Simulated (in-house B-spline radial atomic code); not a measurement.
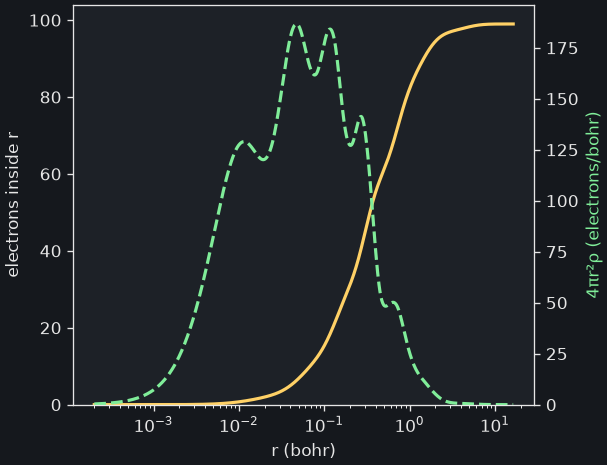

System: atomic einsteinium (Es), configuration [Rn] 5f11 7s2 (high spin). Theory: non-relativistic CAM-B3LYP, spin-polarised, spherical density, exact exchange averaged over the configuration, point nucleus, basis-set limit (computed with an in-house B-spline radial code).

```
Z = 99
electrons = 99.0
configuration = [Rn] 5f11 7s2
hamiltonian = nr
method = camb3lyp
spin_polarised = True
exact_exchange = averaged over the configuration
```

The run was one of a batch (task.json lists them), launched with:
```bash
python run_scf.py task.json out
```

The plot shows the number of electrons inside radius r (solid) and the radial density 4πr²ρ (dashed).

What does the plot show?

Answer. The count levels off at 99 electrons. Half of them lie within 0.339 bohr, 90 % within 1.39 bohr and 99 % within 4.49 bohr. The radial density has minima at 0.019, 0.078, 0.20 and 0.52 bohr, where the count stands at 1.9, 11.5, 31.6 and 62.1; these part the shells that the density resolves.

The calculation behind this took 3.4 s of wall time on one thread (processor not recorded).
